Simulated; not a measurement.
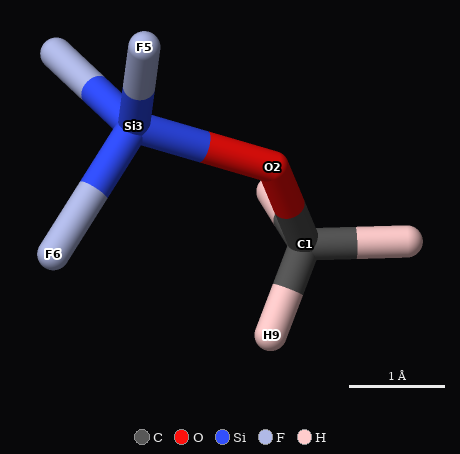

The structure as given in the input (stick view, seen at a tilt; atoms are numbered from 1 in the order of the input).

Single-point calculation, with input and output: CH3F3OSi

System: CH3F3OSi.
Method: RKS r2SCAN/aug-pcseg-2.

Some settings of this run were made unusual or wrong on purpose. The geometry was changed on purpose from one at this level: PBE0-D4/def2-TZVP. Figures and captions count atoms from 1; the log counts them from 0 in places.

Input file
```yaml
crystal:
  periodic: [false, false, false]
  atoms:
    - {symbol: C, position_ang: [0.221592, -1.092176, 0.851054]}
    - {symbol: O, position_ang: [0.717201, -0.149730, -0.062668]}
    - {symbol: Si, position_ang: [-0.042767, 1.071845, -0.832308]}
    - {symbol: F, position_ang: [-1.219770, 0.497775, -1.716611]}
    - {symbol: F, position_ang: [0.913167, 1.895999, -1.668563]}
    - {symbol: F, position_ang: [-0.750360, 2.022584, 0.273347]}
    - {symbol: H, position_ang: [1.022892, -1.773300, 1.065376]}
    - {symbol: H, position_ang: [-0.519502, -1.763077, 0.271994]}
    - {symbol: H, position_ang: [-0.176469, -0.669583, 1.693730]}
basis:
  gaussian: {orbitals: aug-pcseg-2, final_grid: {core_spheres: 1, valence_spheres: 1, degree: 5}}
hamiltonian: {xc: {name: r2SCAN}}
output: {forces: true}
```

Machine: 4 threads of Intel Xeon @ 2.80GHz, 23 GiB of memory available, shared host.

Run as:
```bash
dft run in.yaml --threads 4 --pin off --events-out ev --progress --plain --max-ram 10444MiB
```

What the program printed
```
Functional definition: r2SCAN
  name "r2SCAN"
  cite "Furness, Kaplan, Ning, Perdew & Sun, J. Phys. Chem. Lett. 11, 8208 (2020) doi:10.1021/acs.jpclett.0c02405"
  cite "Furness, Kaplan, Ning, Perdew & Sun, J. Phys. Chem. Lett. 11, 9248 (2020) doi:10.1021/acs.jpclett.0c03077"
  parent r2scan
  parameter k0 = 0.174
  parameter k1 = 0.065
  parameter a1 = 4.9479
  exchange = r2scan_x(k0 = k0, k1 = k1, a1 = a1)
  correlation = r2scan_c
1505 factors; their error is unknown
mean field evaluation 1: about -19157.6495 eV, gradient 7.9e1 eV
mean field evaluation 2: about -19142.1714 eV, gradient 1.2e2 eV
mean field evaluation 4: about -19167.5097 eV, gradient 6.4e0 eV
mean field evaluation 8: about -19104.4617 eV, gradient 1.4e2 eV
mean field evaluation 16: about -19123.1318 eV, gradient 4.9e-1 eV
mean field evaluation 32: about -19123.1333 eV, gradient 6.9e-5 eV
a density is far from that of the atoms, so the factors are made again for it
2297 factors; integrals over basis functions are off by at most 7.7e-4 eV
mean field -19123.13302474 eV, -702.7621765342 hartree, gradient 2.1e-5 eV, S^2 0.000000; 0 other end points of the search recorded, 0 dependent functions left out
the calculation of the forces begins
reference -19123.13303624 eV, -702.7621769567 hartree; 29, 29 occupied and 320, 320 virtual orbitals, 2297 factors
Total energy: -19123.13303624 eV, -702.7621769567 hartree
Atom 0 at     0.221592    -1.092176     0.851054 Å, force     0.519675    -4.287491     0.803272 eV/Å
Atom 1 at     0.717201    -0.149730    -0.062668 Å, force   -13.170990     7.817837    -3.425199 eV/Å
Atom 2 at    -0.042767     1.071845    -0.832308 Å, force     0.145506   -11.820961   -13.690207 eV/Å
Atom 3 at    -1.219770     0.497775    -1.716611 Å, force    10.939106     2.198892     7.103539 eV/Å
Atom 4 at     0.913167     1.895999    -1.668563 Å, force    -7.936496    -4.162677    13.217324 eV/Å
Atom 5 at    -0.750360     2.022584     0.273347 Å, force     6.249170     1.540392    -0.294616 eV/Å
Atom 6 at     1.022892    -1.773300     1.065376 Å, force    -6.826219     7.589871    -1.938216 eV/Å
Atom 7 at    -0.519502    -1.763077     0.271994 Å, force     5.947327     4.777650     4.662624 eV/Å
Atom 8 at    -0.176469    -0.669583     1.693730 Å, force     4.132921    -3.653513    -6.438522 eV/Å
Dipole moment:    -0.047753    -0.265139     0.315263 e Å
```

What the run reported

```json
{"quantity": "outcome", "value": "converged"}
{"quantity": "total energy", "value": "−19123.1330 eV"}
{"quantity": "SCF solution under orbital rotations", "value": "stable"}
{"quantity": "largest force (length of the vector)", "value": "18.088 eV/Å"}
{"quantity": "dipole moment", "value": "1.99 D"}
{"quantity": "wall time", "value": "19 s (CPU time 67 s)"}
{"quantity": "peak memory", "value": "1.6 GiB"}
```

What went wrong

A setting was made wrong on purpose: grid. The run converged all the same; its numbers are those of the faulty input and shouldn't be used.
